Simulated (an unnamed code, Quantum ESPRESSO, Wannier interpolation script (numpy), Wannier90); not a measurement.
# FeCo: intrinsic Hall effects, part 2 of 3

Aim: the intrinsic anomalous Hall and Nernst conductivities of FeCo, and how far they are converged.

Quantum ESPRESSO and Wannier90; PBE, plane waves, spinors with spin–orbit coupling; Wannier interpolation.

So far. Step 2 (The state with spin–orbit coupling): The run ends ferromagnetic, in the typed pattern.

## (7) Check of the interpolation

Level of this step: PBE plane-wave DFT on spinors with spin-orbit coupling, PseudoDojo norm-conserving fully relativistic potentials; Wannier interpolation (Wannier90).

Before any sum the model is held against the path.

Input file w.win:

```
(the same file with)
geninterp = true
```

Run with:

```sh
> OMP_NUM_THREADS=1 postw90.x w > geninterp.out
```

Log:

```text
[excerpt: banners, tables of k-points and intermediate centres left out]
                                    SYSTEM
                                    ------
                              Lattice Vectors (Ang)
                    a_1     2.857000   0.000000   0.000000
                    a_2     0.000000   2.857000   0.000000
                    a_3     0.000000   0.000000   2.857000
                   Unit Cell Volume:      23.32012  (Ang^3)
                        Reciprocal-Space Vectors (Ang^-1)
                    b_1     2.199225   0.000000   0.000000
                    b_2     0.000000   2.199225   0.000000
                    b_3     0.000000   0.000000   2.199225
 *----------------------------------------------------------------------------*
 |   Site       Fractional Coordinate          Cartesian Coordinate (Ang)     |
 +----------------------------------------------------------------------------+
 | fe   1   0.50000   0.50000   0.50000   |    1.42850   1.42850   1.42850    |
 | co   1   0.00000   0.00000   0.00000   |    0.00000   0.00000   0.00000    |
 *----------------------------------------------------------------------------*
 *-------------------------------- POSTW90 -----------------------------------*
 |  Number of Wannier Functions               :                36             |
 |  Number of electrons per state             :                 1             |
 |  Scissor shift applied to conduction bands :             0.000             |
 |  Number of valence bands                   :       not defined             |
 |  Fermi energy (eV)                         :             0.000             |
 |  Output verbosity (1=low, 5=high)          :                 1             |
 |  Timing Level (1=low, 5=high)              :                 1             |
[... cut ...]
 |  Global interpolation k-points defined     :                 F             |
 *----------------------------------------------------------------------------*
 *----------------------------------------------------------------------------*
 *------------------------Generic Band Interpolation--------------------------*
 |  Compute Properties at given k-points      :                 T             |
 |  Calculate band gradients                  :                 F             |
 |  Write data into a single file             :                 T             |
 *----------------------------------------------------------------------------*
 *---------------------------------- K-MESH ----------------------------------*
 +----------------------------------------------------------------------------+
 |                    Distance to Nearest-Neighbour Shells                    |
 |                    ------------------------------------                    |
 |          Shell             Distance (Ang^-1)          Multiplicity         |
 |          -----             -----------------          ------------         |
 +----------------------------------------------------------------------------+
 | The b-vectors are chosen automatically                                     |
 | The following shells are used:                       1                     |
 +----------------------------------------------------------------------------+
 |                        Shell   # Nearest-Neighbours                        |
 |                        -----   --------------------                        |
 |                          1               6                                 |
 +----------------------------------------------------------------------------+
 | Completeness relation is fully satisfied [Eq. (B1), PRB 56, 12847 (1997)]  |
 +----------------------------------------------------------------------------+
 |                  b_k Vectors (Ang^-1) and Weights (Ang^2)                  |
 |                  ----------------------------------------                  |
 |            No.         b_k(x)      b_k(y)      b_k(z)        w_b           |
 |            ---        --------------------------------     --------        |
 +----------------------------------------------------------------------------+
 |                           b_k Directions (Ang^-1)                          |
 |                           -----------------------                          |
 |            No.           x           y           z                         |
 |            ---        --------------------------------                     |
 +----------------------------------------------------------------------------+
 Reading restart information from file w.chk :
 written on   at 01:42:54 ... done
 *---------------------------------------------------------------------------*
 |                      Generic Band Interpolation routines                  |
 *---------------------------------------------------------------------------*
 |                                All done.                                  |
 *---------------------------------------------------------------------------*
 *===========================================================================*
 *===========================================================================*
 All done: postw90 exiting
```

Wannier model against the run's bands. Electronic bands along the path, in eV, zero at the Fermi level; # counts the bands kept:

| point | #14 | #15 | #16 | #17 | #18 | #19 | #20 | #21 |
| --- | --- | --- | --- | --- | --- | --- | --- | --- |
| Γ | -1.12 | -1.11 | -1.06 | -1.02 | 0.82 | 0.82 | 1.51 | 1.55 |
| X | -1.19 | -1.12 | -1.12 | -0.98 | -0.86 | -0.38 | -0.28 | -0.25 |
| M | -0.83 | -0.33 | -0.33 | -0.31 | -0.31 | 0.50 | 0.56 | 0.83 |
| Γ | -1.12 | -1.11 | -1.06 | -1.02 | 0.82 | 0.82 | 1.51 | 1.55 |
| R | -2.00 | -1.97 | -1.97 | 0.61 | 0.61 | 1.58 | 1.58 | 8.59 |
| X | -1.19 | -1.12 | -1.12 | -0.98 | -0.86 | -0.38 | -0.28 | -0.25 |

The same for DFT:

| point | #14 | #15 | #16 | #17 | #18 | #19 | #20 | #21 |
| --- | --- | --- | --- | --- | --- | --- | --- | --- |
| Γ | -1.12 | -1.11 | -1.06 | -1.02 | 0.82 | 0.82 | 1.51 | 1.55 |
| X | -1.19 | -1.12 | -1.12 | -1.00 | -0.87 | -0.38 | -0.28 | -0.25 |
| M | -0.83 | -0.31 | -0.31 | -0.29 | -0.29 | 0.51 | 0.56 | 0.83 |
| Γ | -1.12 | -1.11 | -1.06 | -1.02 | 0.82 | 0.82 | 1.51 | 1.55 |
| R | -2.01 | -1.98 | -1.98 | 0.61 | 0.61 | 1.58 | 1.58 | 7.38 |
| X | -1.19 | -1.12 | -1.12 | -1.00 | -0.87 | -0.38 | -0.28 | -0.25 |

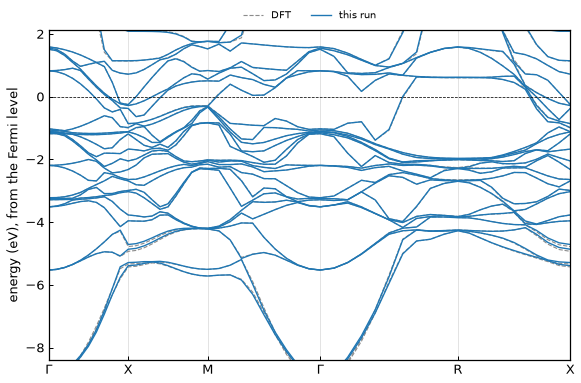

Electronic bands along the path; dashed: DFT.

Read from the output:

| Item | Value |
| --- | --- |
| miss along the path near the Fermi energy, r.m.s. | 0.0083 eV |
| miss along the path near the Fermi energy, largest | 0.085 eV |

## (8) Berry-phase sums

The Berry curvature peaks sharply where spin–orbit coupling splits states near the Fermi energy, so the sum is repeated on finer meshes, and a temperature smooths the occupation step.

A script takes Wannier90's subspace and gauge as they are, with no iterations of its own, and reads the exact spin matrices. Pairs of states closer than 0.02 eV are damped in the spin and orbital sums (the key broadening serves the optics alone). Meshes are rounded to multiples of the Wannier mesh, and the results are averaged over the point group, which imposes its zeros and equalities. Vectors are given as (σ_yz, σ_zx, σ_xy). The axis is that of the majority spin, which the programs print as a positive magnetization (up less down electrons); the magnetic moment of electrons points against their spin, so papers that count along it give the other sign.

Input file berry.in:

```
seed = w
model = wannier90
reduce_mesh = true
fermi_energy = 18.41455
temperature = 300
threads = 4
electrons = 17
moments = 1.658 1.658 1.658  1.052 1.052 1.052
meshes = 35 35 35  75 75 75  110 110 110
outer_window = 9.12 68.37
frozen_window = 9.12 21.41
broadening = 0.1
plane = -0.5 -0.5 -0.0  1 0 0  0 1 0
plane_points = 61
node_window = 0.2
node_mesh = 14
```

Run with:

```sh
> python berry.py berry.in
```

Log:

```text
Wannier interpolation of Berry-phase quantities

 bands 74, functions 36, k-points 125 (5 5 5), neighbours 6
 states in the outer window: 64 to 73; frozen: 20 to 24
 subspace: Omega_I = 19.6681 A^2 [...]; least singular value of the projections 2.53e-01; [...]; share on the trial orbitals 0.9804
 total spread 36.0490 A^2
   n      centre (A)                     spread (A^2)
   1    1.4285    1.4285    1.4285     1.6651
   2    1.4285    1.4285    1.4285     1.6877
   3    1.4285    1.4285    1.4285     1.5966
   4    1.4285    1.4285    1.4285     1.6213
   5    1.4285    1.4285    1.4285     1.5966
   6    1.4285    1.4285    1.4285     1.6212
[...]
sums are averaged over 12 operations of the point group (6 with time reversal)
 Fermi level of the model for 17 electrons at 300 K: 18.4167 eV (+2 meV from the typed one)
 model ready after 34 s

 anomalous Hall conductivity at the Fermi level (S/cm)
   mesh            T = 0: yz          zx          xy    |  T: yz          zx          xy       seconds   points summed
   35   35   35       -122.8      -122.8      -122.8  |      -131.1      -131.1      -131.1      35.3     42875
   75   75   75       -138.2      -138.2      -138.2  |      -130.1      -130.1      -130.1      34.0     43000
  110  110  110       -145.8      -145.8      -145.8  |      -142.2      -142.2      -142.2      99.9    128000
 mesh 35 35 35: spin Hall z:xy x:yz y:zx     446.1     446.1     446.1; orbital    1640.3    1640.3    1640.3; Nernst  -0.117  -0.117  -0.117
 mesh 75 75 75: spin Hall z:xy x:yz y:zx     389.3     389.3     389.3; orbital    1612.7    1612.7    1612.7; Nernst  -0.187  -0.187  -0.187
 mesh 110 110 110: spin Hall z:xy x:yz y:zx     419.4     419.4     419.4; orbital    1640.4    1640.4    1640.4; Nernst  -0.141  -0.141  -0.141
 largest part removed by the averaging on the shifted mesh 35 35 35 (noise of model and mesh): ahc 14, shc 90, ohc 79

 at the Fermi level, T = 300 K: states below 17.000, density of states 1.258 /eV a cell
 anomalous Nernst conductivity yz zx xy (A/(m K)):    -0.141    -0.141    -0.141
 plasma energies xx yy zz (eV):    6.287    6.287    6.287
 spin moment of the model (muB):    2.663    2.663    2.663
 orbital moment about the atoms (muB):   0.0854   0.0854   0.0854
 spin Hall conductivity ((hbar/e) S/cm); rows current, columns field
   x         0.0     -188.5      188.5
           229.2       29.5      419.4
          -229.2     -419.4      -29.5
   y       -29.5     -229.2     -419.4
           188.5        0.0     -188.5
           419.4      229.2       29.5
   z        29.5      419.4      229.2
          -419.4      -29.5     -229.2
          -188.5      188.5        0.0
 orbital (atom-centred) Hall conductivity ((hbar/e) S/cm); rows current, columns field
   x         0.0       -6.5        6.5
            -2.4       -1.2     1640.4
             2.4    -1640.4        1.2
   y         1.2        2.4    -1640.4
             6.5        0.0       -6.5
          1640.4       -2.4       -1.2
   z        -1.2     1640.4       -2.4
         -1640.4        1.2        2.4
            -6.5        6.5        0.0
[...]
curvature map on 61 x 61 points: largest |Omega| x y z (A^2)       43.4       43.4        4.2

 touching points of neighbouring bands within 0.2 eV: 12 found (5 s; the search isn't exhaustive)
    k (fractional)              lower band  E-EF (eV)  Chern number
  -0.3092   0.0000  -0.1031       19       0.200 line or unresolved
  -0.3092  -0.1031   0.0000       19       0.200 line or unresolved
  -0.1031  -0.3092   0.0000       19       0.200 line or unresolved
  -0.1031   0.0000  -0.3092       19       0.200 line or unresolved
   0.0000  -0.1031  -0.3092       19       0.200 line or unresolved
   0.0000  -0.3092  -0.1031       19       0.200 line or unresolved
   0.0617   0.3578   0.0617       19       0.109 line or unresolved
   0.3578   0.0617   0.0617       19       0.109 line or unresolved
   0.0617   0.0617   0.3578       19       0.109 line or unresolved
   0.4427  -0.0092   0.0096       20      -0.181       +1
  -0.0092   0.0096   0.4427       20      -0.181       +1
   0.0096   0.4427  -0.0092       20      -0.181       +1

 done after 217 s
```

Wall time 3.6 min (4 threads); peak memory 0.6 GiB.

The model follows the run's bands within 1.5 eV of the Fermi energy to 8.3 meV r.m.s. and 85 meV at worst, inside the 50 and 400 meV that were set as limits.

On the meshes from coarse to fine the Hall conductivity along the spin axis at 300 K reads -227, -225 and -246 S/cm. The last step changes it by about 8 %.

T = 300 K, mesh [110, 110, 110]. Table of anomalous Hall conductivity, yz = zx = xy by shift of the Fermi energy, zero at the neutral filling:

| shift of the Fermi energy (eV) | anomalous Hall conductivity, yz = zx = xy (S/cm) |
| --- | --- |
| -1.50 | 448 |
| -1.25 | -254 |
| -1.00 | -232 |
| -0.75 | -183 |
| -0.50 | -75.4 |
| -0.25 | -124 |
| 0.00 | -142 |
| 0.25 | 40.2 |
| 0.50 | -485 |
| 0.75 | 99.6 |
| 1.00 | -6.6 |
| 1.25 | -68.1 |
| 1.50 | -30.2 |

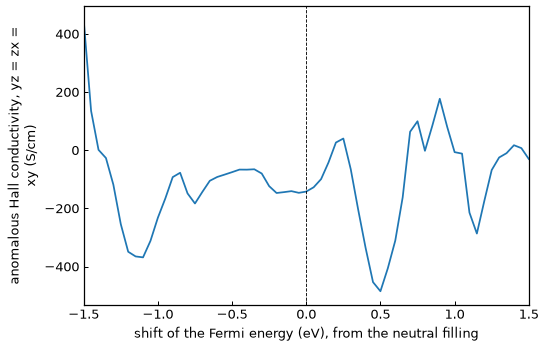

Anomalous Hall conductivity, yz = zx = xy against shift of the Fermi energy.

Bands and moments of 0 K. Anomalous Nernst conductivity, yz = zx = xy against T:

| T (K) | anomalous Nernst conductivity, yz = zx = xy (A/(m K)) |
| --- | --- |
| 50 | -0.001 |
| 100 | -0.02 |
| 150 | -0.047 |
| 200 | -0.079 |
| 300 | -0.141 |
| 400 | -0.217 |
| 500 | -0.3 |

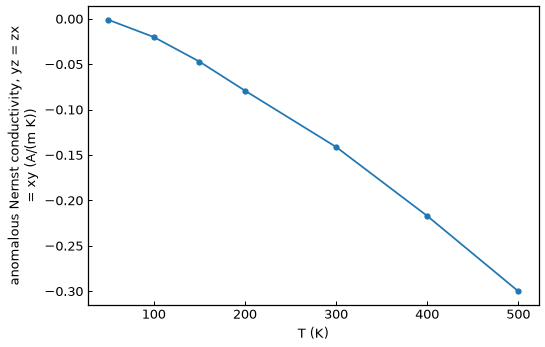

Anomalous Nernst conductivity, yz = zx = xy, plotted against T.

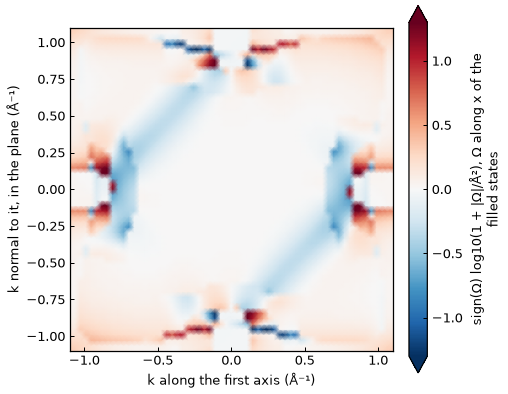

Sign(Ω) log10(1 + |Ω|/Å²), Ω along x of the filled states over k along [1.0, 0.0, 0.0] and k along [0.0, 1.0, 0.0].

Touching points found near the Fermi energy:

| k1 | k2 | k3 | lower band of the model | E - EF (eV) | Chern number (0: line or unresolved) |
| --- | --- | --- | --- | --- | --- |
| -0.3092 | 0 | -0.1031 | 19 | 0.2 | 0 |
| -0.3092 | -0.1031 | 0 | 19 | 0.2 | 0 |
| -0.1031 | -0.3092 | 0 | 19 | 0.2 | 0 |
| -0.1031 | 0 | -0.3092 | 19 | 0.2 | 0 |
| 0 | -0.1031 | -0.3092 | 19 | 0.2 | 0 |
| 0 | -0.3092 | -0.1031 | 19 | 0.2 | 0 |
| 0.0617 | 0.3578 | 0.0617 | 19 | 0.109 | 0 |
| 0.3578 | 0.0617 | 0.0617 | 19 | 0.109 | 0 |
| 0.0617 | 0.0617 | 0.3578 | 19 | 0.109 | 0 |
| 0.4427 | -0.0092 | 0.0096 | 20 | -0.181 | 1 |
| -0.0092 | 0.0096 | 0.4427 | 20 | -0.181 | 1 |
| 0.0096 | 0.4427 | -0.0092 | 20 | -0.181 | 1 |

Lorentzian half width 0.1 eV; sound only where both levels lie in the frozen window. Interband conductivity against photon energy:

| photon energy (eV) | Re xx = Re yy = Re zz (S/cm) | Re yz = Re zx = Re xy (S/cm) | Im yz = Im zx = Im xy (S/cm) |
| --- | --- | --- | --- |
| 0.0000 | 3851 | -94 | 0 |
| 0.2500 | 2186 | -74 | -10 |
| 0.5000 | 1335 | -59 | -6 |
| 0.7500 | 2086 | -43 | 50 |
| 1.0000 | 4636 | -194 | 56 |
| 1.2500 | 4104 | -172 | -25 |
| 1.5000 | 4671 | -185 | -59 |
| 1.7500 | 5588 | -171 | -120 |
| 2.0000 | 6711 | -150 | -181 |
| 2.2500 | 8120 | -66 | -234 |
| 2.5000 | 9756 | 62 | -194 |
| 2.7500 | 8970 | 28 | -111 |
| 3.0000 | 7685 | 43 | -108 |
| 3.2500 | 6839 | 49 | -97 |
| 3.5000 | 5849 | 57 | -73 |
| 3.7500 | 4680 | 53 | -57 |
| 4.0000 | 3860 | 49 | -46 |
| 4.2500 | 3338 | 42 | -38 |
| 4.5000 | 3014 | 38 | -41 |
| 4.7500 | 2698 | 42 | -38 |
| 5.0000 | 2630 | 42 | -33 |
| 5.2500 | 2783 | 44 | -32 |
| 5.5000 | 2758 | 51 | -28 |
| 5.7500 | 2683 | 52 | -21 |
| 6.0000 | 2714 | 62 | -13 |

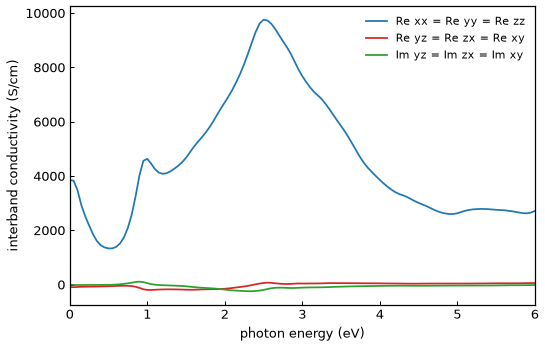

Interband conductivity, plotted against photon energy.

(Part 2 of 3 ends here.)

[Logs and program files are shortened in this print: banners, set-up blocks, solver, clock and traceback lines can be left out without a mark of their own.]

[Logs are printed without paths, hosts, clocks, repeated set-up lines and the standing remarks that a program may print on its own settings, such as how far it seeks lower states.]

[Hosts, paths, dates, database ids (printed as entryN), source tags and the programs' standing remarks are cut or masked in the printed files.]

[Where a cell is said to come from a database of computed structures, the database is the Materials Project.]

[Lattice constants of own cells that a recipe calls measured were typed without a cited source.]

[This study's Quantum ESPRESSO runs used version 7.5.]
